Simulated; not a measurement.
# AgCl: photoexcited carriers and the lattice

Aim: how do the phonons, stress and gap of AgCl respond when electrons are lifted over the gap?

Program: an electronic-structure code. Level of theory: DFT PBEsol, scalar-relativistic, plane waves, PAW. Results are calculated unless marked as measured.

The database entry behind the starting cell lists a pressure of 8.6 GPa, so it need not match the best structure at ambient conditions.

## 1. Set-up

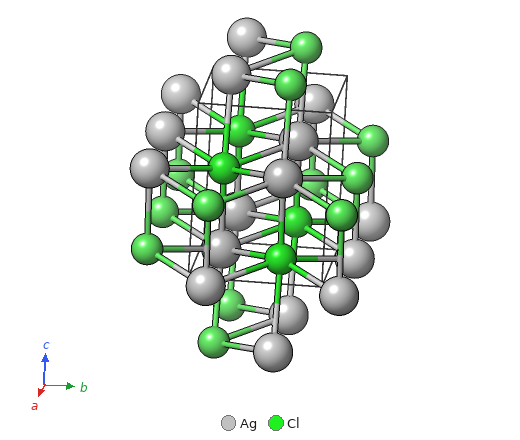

Start, viewed slightly off an axis; silver light grey, chlorine green. 2×1×1 cells are drawn. Some periodic images of atoms are drawn too.

## 2. Run at the given cell

The cell keeps its given size, so that the results do not carry the functional's error in volume. The ions relax in it.

input.yaml

```yaml
crystal:
  lattice:
    - [3.53, 0.0, 0.0]
    - [0.0, 4.011, 0.0]
    - [-0.972551, 0.0, 5.152009]
  atoms:
    - { symbol: Ag, position: [0.157, 0.25, 0.21] }
    - { symbol: Ag, position: [0.843, 0.75, 0.79] }
    - { symbol: Cl, position: [0.308, 0.25, 0.705] }
    - { symbol: Cl, position: [0.692, 0.75, 0.295] }
kpoints:
  mp_grid: { grid: [8, 8, 6] }
hamiltonian:
  xc: pbesol
scf:
  occupations: { method: gaussian, width: 0.02 }
output:
  forces: true
  stress: true
  eigenvalues: true
  populations: true
  write_density: true
  write_potential: true
  elf: true
  volumetric_format: npy
relax:
  adjacent_minimum: "off"
  f_tol: 0.001
  max_steps: 60
```

Run with:

```
$ dft run input.yaml --threads 4 --pin off --max-ram 8192MiB --backend cpu --events-out ev --progress --plain --runs-dir out
```

Numbers of over 12 decimals in the logs are rounded to 6 here.

The log of the run:

```text
Warning: output.stress: scf.convergence.dr2_threshold = 1e-9 eV (the default of a walk held to its f_tol) is looser than the 4e-10 eV advised for a printed stress (1e-10 eV for each atom of the cell: 4). What an SCF threshold leaves in a stress goes as its square root, and in the free energy as the threshold itself, and one threshold admits the most on a small cell: [figures from the program's tests cut] Every solve  [...]
Engine: dft, aarch64-unknown-linux-gnu
Pseudopotentials: kind: paw
Pseudopotential: Ag, paw, valence charge 19, recommended cutoff 420 eV (normal), Ag.paw
Pseudopotential: Cl, paw, valence charge 7, recommended cutoff 420 eV (normal), Cl.paw
Functional definition: PBEsol
  exchange = pbesol_x
  correlation = pbesol_c
Crystal: 4 atoms, lattice volume = 72.946 Å³
Basis set: ecut = 420 eV, 1421 PW (Γ), exchange–correlation on 48×54×72 points (8 copies of the dense FFT grid, shifted against one another)
Bands: 32, of which v1, the nominal top of the filled ones, is band 26 counted from 1 (25 counted from 0)
Symmetry: 4 space group operations
Space group: P21/m (ITA 11), of the structure as read, at distance tolerance 4.2e-5 Å
k-points: 130 of 384
Non-local potential: Ag, projectors of the file, l = 0: 3, l = 1: 2, l = 2: 2, l = 3: 1
Non-local potential: Cl, projectors of the file, l = 0: 2, l = 1: 2, l = 2: 2
PAW form: soft (Blöchl's): semilocal exchange-correlation on the pseudo side does not see the compensation charge
PAW frozen core: Ag, regenerated for the run's functional, and the local potential with it (the file was generated under x = pbe(κ = 0.804, μ = 0.219515), c = pbe(β = 0.066725))
PAW frozen core: Cl, regenerated for the run's functional, and the local potential with it (the file was generated under x = pbe(κ = 0.804, μ = 0.219515), c = pbe(β = 0.066725))
PAW one-centre angular grid: Ag, 590 points (default); XC on 64 Gauss nodes
PAW one-centre angular grid: Cl, 110 points (default); XC on 64 Gauss nodes
Initial density: superposition of atomic densities (neutral atoms: chi_scale 0, normalization atom), corrected by the library's trained network
Initial wavefunctions: pseudopotential atomic-orbital guess
Functional: x = pbesol(κ = 0.804, μ = 0.123457), c = pbesol(β = 0.046)
SCF iter   1: F=—  HF=-17167.412068 eV  |F-HF|=—  |Δ(HF+E_count)|=         —  Δρ=8.66e-3  dr2=5.58e-2  ethr=1.77e-3  ⟨swp⟩=5.4  Hψ=15831  notcnv=0  defer=1
preconditioner: auto → Resta (q_TF=auto, 2.579 Å⁻¹)  ε∞=7.0  [insulator: Δε(μ)=0.526 eV  Ē_g=10.685 eV  σ=0.020 eV  W_gap=1.00  n_scr=24 (ndim 8)  ℏωp=26.1 eV  f_vac=0.004  D(μ)=0.00/eV (n_scr^D=0)  ε∞_Penn≈7.0]
SCF iter   2: F=—  HF=-17167.397765 eV  |F-HF|=—  |Δ(HF+E_count)|=   1.43e-2  Δρ=2.99e-3  dr2=7.27e-3  ethr=1.07e-4  ⟨swp⟩=2.1  Hψ=7445  notcnv=0  defer=213
SCF iter   3: F=—  HF=-17167.395881 eV  |F-HF|=—  |Δ(HF+E_count)|=   1.88e-3  Δρ=9.78e-4  dr2=6.32e-4  ethr=1.40e-5  ⟨swp⟩=2.0  Hψ=6678  notcnv=0  defer=213
SCF iter   4: F=—  HF=-17167.395853 eV  |F-HF|=—  |Δ(HF+E_count)|=   2.81e-5  Δρ=2.82e-4  dr2=3.89e-5  ethr=1.22e-6  ⟨swp⟩=2.9  Hψ=6849  notcnv=0  defer=213
SCF iter   5: F=—  HF=-17167.395846 eV  |F-HF|=—  |Δ(HF+E_count)|=   7.04e-6  Δρ=4.55e-5  dr2=1.36e-6  ethr=7.48e-8  ⟨swp⟩=2.8  Hψ=6387  notcnv=0  defer=213
SCF iter   6: F=-17167.395848 eV  HF=-17167.395848 eV  |F-HF|=1.84e-8  |Δ(HF+E_count)|=   1.31e-6  Δρ=9.52e-6  dr2=6.69e-8  ethr=1.92e-10  ⟨swp⟩=12.0  Hψ=30237  notcnv=0
SCF 1 converged in 6 iterations: F = -17167.395848 eV  dr2 = 6.69e-8
  greatest PAW one-centre occupation: 1.001 electrons in one spin orbital (limit 2), on the Ag atom at site 1 (counted from 0), in its partial waves of l = 0
relax step   1: F+E_penalty+E_count = -17167.39584768 eV  Δ(F+E_penalty+E_count) = +0.000e0 eV  max|allowed force component| = 8.418e-1 eV/Å  Δτ_max = 0.0000 Å  (6 SCF iters, dr2 threshold 1.00e-7 eV, accepted)
Initial density: handed on by an earlier stage of this run
Initial wavefunctions: those handed on with the density
iter 1 solved again at ethr=1.36e-4 eV; its pass at ethr=3.10e-3 eV (dr2=7.07e-2 eV) is discarded
SCF iter   1: F=—  HF=-17167.521015 eV  |F-HF|=—  |Δ(HF+E_count)|=         —  Δρ=6.93e-3  dr2=6.96e-2  ethr=1.36e-4  ⟨swp⟩=1.2  Hψ=15788  notcnv=0  defer=218
preconditioner: auto → Resta (q_TF=auto, 2.579 Å⁻¹)  ε∞=6.9  [insulator: Δε(μ)=0.587 eV  Ē_g=10.743 eV  σ=0.020 eV  W_gap=1.00  n_scr=24 (ndim 8)  ℏωp=26.1 eV  f_vac=0.008  D(μ)=0.00/eV (n_scr^D=0)  ε∞_Penn≈6.9]
SCF iter   2: F=—  HF=-17167.505449 eV  |F-HF|=—  |Δ(HF+E_count)|=   1.56e-2  Δρ=3.29e-3  dr2=1.55e-2  ethr=1.34e-4  ⟨swp⟩=2.1  Hψ=6405  notcnv=0  defer=218
SCF iter   3: F=—  HF=-17167.501234 eV  |F-HF|=—  |Δ(HF+E_count)|=   4.22e-3  Δρ=6.84e-4  dr2=3.58e-4  ethr=2.98e-5  ⟨swp⟩=2.1  Hψ=6594  notcnv=0  defer=218
SCF iter   4: F=—  HF=-17167.501199 eV  |F-HF|=—  |Δ(HF+E_count)|=   3.46e-5  Δρ=3.41e-4  dr2=8.61e-5  ethr=6.89e-7  ⟨swp⟩=2.1  Hψ=5950  notcnv=0  defer=218
SCF iter   5: F=-17167.501186 eV  HF=-17167.501184 eV  |F-HF|=2.04e-6  |Δ(HF+E_count)|=   1.55e-5  Δρ=9.40e-5  dr2=6.38e-6  ethr=8.52e-8  ⟨swp⟩=14.3  Hψ=38058  notcnv=0
SCF 2 converged in 5 iterations: F = -17167.501186 eV  dr2 = 6.38e-6
relax step   2: F+E_penalty+E_count = -17167.50118596 eV  Δ(F+E_penalty+E_count) = -1.053e-1 eV  max|allowed force component| = 1.348e-1 eV/Å  Δτ_max = 0.1336 Å  (5 SCF iters, dr2 threshold 4.43e-5 eV, accepted)
SCF iter   1: F=—  HF=-17167.508735 eV  |F-HF|=—  |Δ(HF+E_count)|=         —  Δρ=2.22e-3  dr2=7.63e-3  ethr=5.15e-5  ⟨swp⟩=4.0  Hψ=10114  notcnv=0  defer=218
preconditioner: auto → Resta (q_TF=auto, 2.579 Å⁻¹)  ε∞=6.9  [insulator: Δε(μ)=0.586 eV  Ē_g=10.746 eV  σ=0.020 eV  W_gap=1.00  n_scr=24 (ndim 8)  ℏωp=26.1 eV  f_vac=0.008  D(μ)=0.00/eV (n_scr^D=0)  ε∞_Penn≈6.9]
SCF iter   2: F=—  HF=-17167.506931 eV  |F-HF|=—  |Δ(HF+E_count)|=   1.80e-3  Δρ=1.05e-3  dr2=1.67e-3  ethr=1.47e-5  ⟨swp⟩=2.0  Hψ=5480  notcnv=0  defer=218
SCF iter   3: F=—  HF=-17167.506500 eV  |F-HF|=—  |Δ(HF+E_count)|=   4.31e-4  Δρ=2.35e-4  dr2=2.34e-5  ethr=3.21e-6  ⟨swp⟩=2.0  Hψ=6311  notcnv=0  defer=218
SCF iter   4: F=—  HF=-17167.506487 eV  |F-HF|=—  |Δ(HF+E_count)|=   1.31e-5  Δρ=1.08e-4  dr2=8.79e-6  ethr=4.51e-8  ⟨swp⟩=2.0  Hψ=7062  notcnv=0  defer=218
SCF iter   5: F=-17167.506484 eV  HF=-17167.506484 eV  |F-HF|=4.22e-7  |Δ(HF+E_count)|=   2.30e-6  Δρ=2.47e-5  dr2=8.82e-7  ethr=2.19e-9  ⟨swp⟩=11.9  Hψ=30780  notcnv=0
SCF 3 converged in 5 iterations: F = -17167.506484 eV  dr2 = 8.82e-7
relax step   3: F+E_penalty+E_count = -17167.50648386 eV  Δ(F+E_penalty+E_count) = -5.298e-3 eV  max|allowed force component| = 7.765e-2 eV/Å  Δτ_max = 0.0256 Å  (5 SCF iters, dr2 threshold 1.14e-6 eV, accepted)
[...]
relax step   4: F+E_penalty+E_count = -17167.50991619 eV  Δ(F+E_penalty+E_count) = -3.432e-3 eV  max|allowed force component| = 3.444e-3 eV/Å  Δτ_max = 0.0433 Å  (6 SCF iters, dr2 threshold 3.77e-7 eV, accepted)
[...]
relax step   5: F+E_penalty+E_count = -17167.50991625 eV  Δ(F+E_penalty+E_count) = -6.367e-8 eV  max|allowed force component| = 3.506e-3 eV/Å  Δτ_max = 0.0000 Å  (5 SCF iters, accepted)
SCF iter   1: F=—  HF=-17167.509944 eV  |F-HF|=—  |Δ(HF+E_count)|=         —  Δρ=2.67e-4  dr2=5.14e-5  ethr=2.96e-6  ⟨swp⟩=3.0  Hψ=9337  notcnv=0  defer=214
preconditioner: auto → Resta (q_TF=auto, 2.579 Å⁻¹)  ε∞=6.9  [insulator: Δε(μ)=0.624 eV  Ē_g=10.746 eV  σ=0.020 eV  W_gap=1.00  n_scr=24 (ndim 8)  ℏωp=26.1 eV  f_vac=0.008  D(μ)=0.00/eV (n_scr^D=0)  ε∞_Penn≈6.9]
SCF iter   2: F=—  HF=-17167.509921 eV  |F-HF|=—  |Δ(HF+E_count)|=   2.36e-5  Δρ=1.32e-4  dr2=1.09e-5  ethr=9.89e-8  ⟨swp⟩=2.0  Hψ=7079  notcnv=0  defer=214
SCF iter   3: F=—  HF=-17167.509921 eV  |F-HF|=—  |Δ(HF+E_count)|=   2.93e-7  Δρ=2.08e-5  dr2=1.31e-7  ethr=2.09e-8  ⟨swp⟩=2.0  Hψ=6026  notcnv=0  defer=214
SCF iter   4: F=—  HF=-17167.509928 eV  |F-HF|=—  |Δ(HF+E_count)|=   7.21e-6  Δρ=3.43e-6  dr2=9.55e-9  ethr=2.53e-10  ⟨swp⟩=2.6  Hψ=7241  notcnv=0  defer=214
SCF iter   5: F=—  HF=-17167.509928 eV  |F-HF|=—  |Δ(HF+E_count)|=  4.84e-10  Δρ=1.78e-6  dr2=2.29e-9  ethr=1.92e-12  ⟨swp⟩=10.6  Hψ=22704  notcnv=0
SCF iter   6: F=-17167.509928 eV  HF=-17167.509928 eV  |F-HF|=3.27e-11  |Δ(HF+E_count)|=  5.82e-11  Δρ=4.12e-7  dr2=1.82e-10  ethr=1.92e-12  ⟨swp⟩=6.0  Hψ=19294  notcnv=0
SCF 6 converged in 6 iterations: F = -17167.509928 eV  dr2 = 1.82e-10
relax step   6: F+E_penalty+E_count = -17167.50992777 eV  Δ(F+E_penalty+E_count) = -1.151e-5 eV  max|allowed force component| = 9.420e-4 eV/Å  Δτ_max = 0.0035 Å  (6 SCF iters, accepted)
SCF converged after 6 iterations
Free energy (F): -17167.509928 eV
Harris-Foulkes:  -17167.509928 eV  (|F-HF|=3.27e-11)
Internal energy: -17167.509928 eV  (E = F + TS)
E sigma→0 (E₀):  -17167.509928 eV
Fermi energy:    10.848661 eV
--- Per-component energies (eV) ---
  E_band       = -615.849205
  E_kinetic    = 1380.410948
  E_local      = -6045.391399  (includes V_loc(G=0)·N_el)
  E_nonlocal   = 230.473480
  E_hartree    = 2676.630820
  E_xc         = -577.193150
  E_vxc        = -708.746798  (∫ρ·V_xc dr)
  E_paw        = -8958.597966  (= ΣΔE_a)
  E_vpaw       = -825.858197  (= ΣTr[D̂ρ^β])
  E_aug_tail   = 0.000793  (compensation charges beyond the density's cutoff)
  E_ewald      = -5874.645796
  E_core_change = 0.802342  (= ΣΔE_core)
  E_smearing   = -0.000000  (= −TS)
  E_closure    = 0.000000  (closes the sum)
  Σ components = -17167.509928   (vs F -17167.509928, Δ=0.00e0)
--- Forces (eV/Å), atoms counted from 1 ---
  atom   1  Ag     0.00006819     0.00000000    -0.00010604
  atom   2  Ag    -0.00006819    -0.00000000     0.00010604
  atom   3  Cl    -0.00000412    -0.00000000    -0.00094197
  atom   4  Cl     0.00000412     0.00000000     0.00094197
  max |Σ_I F_I| component: 1.08e-19 eV/Å
--- Stress (GPa, compression-positive) ---
        4.834599       0.000000      -0.256429
        0.000000       3.630933      -0.000000
       -0.256429      -0.000000       4.139561
  P = ⅓ Tr σ = 4.2017 GPa (42.017 kbar)
--- Band table (eV; the first three rows and the last of 130) ---
  k-point 0: bands = [... 22 lower, 8.5221, 8.7818, 8.8705, 8.8810, 11.1607, 13.2167, 18.3084, 19.3398, ... 2 higher]
  k-point 1: bands = [... 22 lower, 8.4949, 8.7805, 8.9484, 9.1079, 11.7000, 13.4685, 18.2982, 19.0162, ... 2 higher]
  k-point 2: bands = [... 22 lower, 8.4257, 8.6748, 9.0974, 9.1846, 12.8852, 14.1098, 17.7443, 18.5664, ... 2 higher]
  k-point 129: bands = [... 22 lower, 8.5759, 8.5759, 9.1830, 9.1830, 14.2617, 14.2617, 18.2129, 18.2129, ... 2 higher]
--- Relaxed structure (6 steps of the walk, 6 accepted, 0 SCFs on fresh bases) ---
  F+E_penalty+E_count = -17167.50992777 eV   max|allowed force component| = 9.420e-4 eV/Å
  atoms:
    - { symbol: Ag, position: [0.139322, 0.250000, 0.200160] }
    - { symbol: Ag, position: [0.860678, 0.750000, 0.799840] }
    - { symbol: Cl, position: [0.326715, 0.250000, 0.726184] }
    - { symbol: Cl, position: [0.673285, 0.750000, 0.273816] }
--- Löwdin populations: 4 sites ---
  site symbol       q [e]
     0     Ag     18.4375
     1     Ag     18.4375
     2     Cl      7.4478
     3     Cl      7.4478
  spilling = 0.004412 (of n_electrons = 52.000000)
```

Run time: 18 s. Hardware: 4 threads of Arm Neoverse V2, shared host; peak memory 0.5 GiB; 69 s of CPU time.

The steps of the relaxation:

| step | energy less that of the first step (eV) | largest force component (eV/Å) |
| --- | --- | --- |
| 1 | 0.0000 | 0.8418 |
| 2 | -0.1053 | 0.1348 |
| 3 | -0.1106 | 0.0776 |
| 4 | -0.1141 | 0.0034 |
| 5 | -0.1141 | 0.0035 |
| 6 | -0.1141 | 0.0009 |

Forces are held to the 4 operations that the run works with; a distortion that breaks them can't arise in this run.

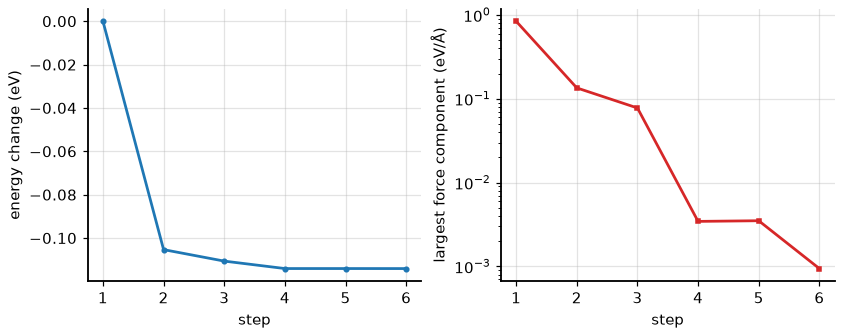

Energy and largest force along the relaxation.

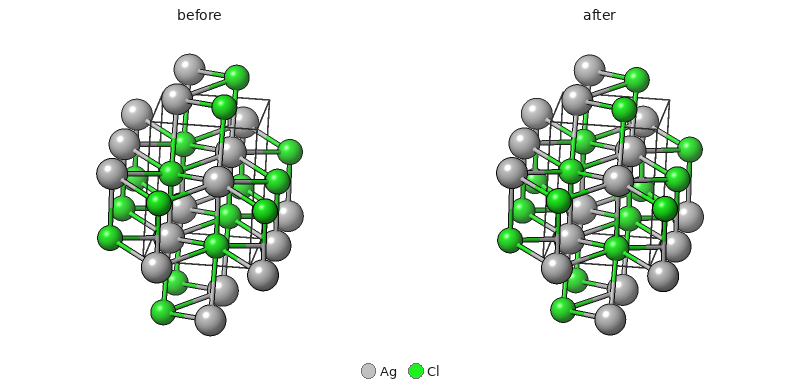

The structure before and after the relaxation, drawn at the same scale.

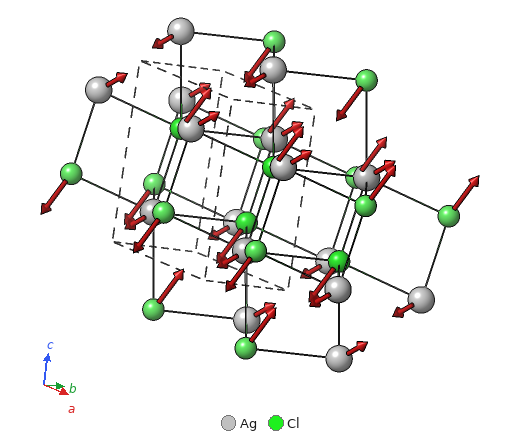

Displacements in the relaxation, exaggerated; the longest in the cell stands for 0.12 Å. 2×1×1 cells are drawn. Some periodic images of atoms are drawn too.

The atoms that moved most (Å):

| atom | dx | dy | dz | length |
| --- | --- | --- | --- | --- |
| Cl3 | 0.045 | 0.000 | 0.109 | 0.118 |
| Cl4 | -0.045 | 0.000 | -0.109 | 0.118 |
| Ag1 | -0.053 | 0.000 | -0.051 | 0.073 |
| Ag2 | 0.053 | 0.000 | 0.051 | 0.073 |

The relaxed structure:

```cif
data_structure
_symmetry_space_group_name_H-M 'P 1'
_symmetry_Int_Tables_number 1
_cell_length_a 3.5300
_cell_length_b 4.0110
_cell_length_c 5.2430
_cell_angle_alpha 90.000
_cell_angle_beta 100.690
_cell_angle_gamma 90.000
_cell_volume 72.95
loop_
_atom_site_label
_atom_site_type_symbol
_atom_site_fract_x
_atom_site_fract_y
_atom_site_fract_z
_atom_site_occupancy
Ag1 Ag 0.13932 0.25000 0.20016 1
Ag2 Ag 0.86068 0.75000 0.79984 1
Cl3 Cl 0.32671 0.25000 0.72618 1
Cl4 Cl 0.67329 0.75000 0.27382 1
```

This step gave:

* free energy: -17167.5099 eV
* pressure: 4.202 GPa
* energy per atom: -4291.8775 eV
* volume per atom: 18.24 Å³
* VBM k: -0.5, 0, -0.5
* CBM k: 0, 0, 0
* gap on the ground-state mesh: 0.6241 eV
* direct gap on the ground-state mesh: 2.280 eV

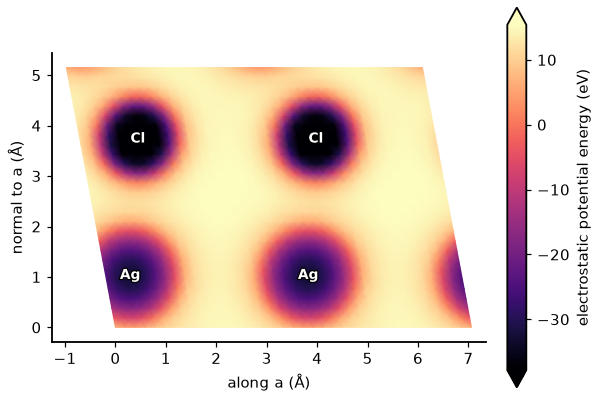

Electrostatic potential energy in the ac plane at fractional y = 0.250, with atoms of Ag and Cl within 0.2 Å of it. With pseudopotentials it is smooth inside the atoms' cores, unlike the true potential.

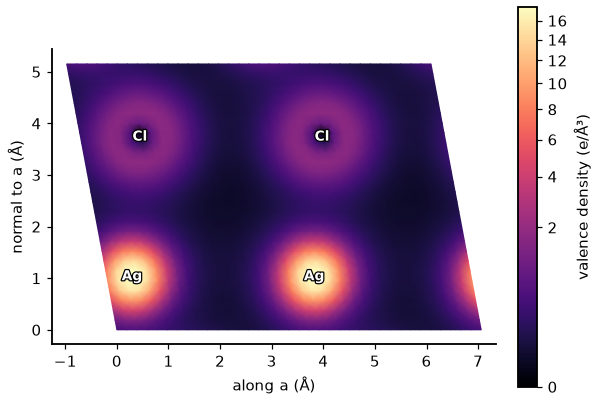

Valence density in the ac plane at fractional y = 0.250, with atoms of Ag and Cl within 0.2 Å of it. It is the smooth field of the valence electrons, not physical close to the nuclei. The colour scale is stretched toward low values.

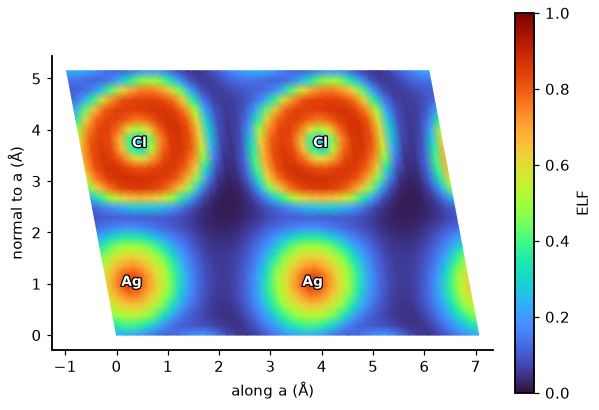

ELF in the ac plane at fractional y = 0.250, with atoms of Ag and Cl within 0.2 Å of it. It is the smooth field of the valence electrons, not physical close to the nuclei.

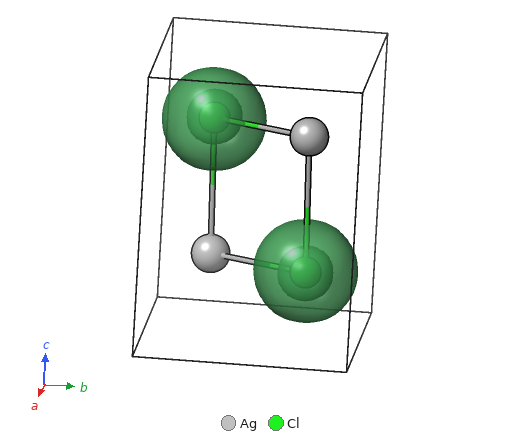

Surface of ELF = 0.8.

The relaxation ends 29 meV an atom lower, with a largest force component of 9.4e-4 eV/Å.

[end of part 1 of 2]

[Launcher and loader lines and one remark on files are left out of these logs.]

[Logs are printed without paths, hosts, clocks, repeated set-up lines and the standing remarks that a program may print on its own settings, such as how far it seeks lower states.]

[Hosts, paths, dates, database ids (printed as entryN), source tags and the programs' standing remarks are cut or masked in the printed files.]
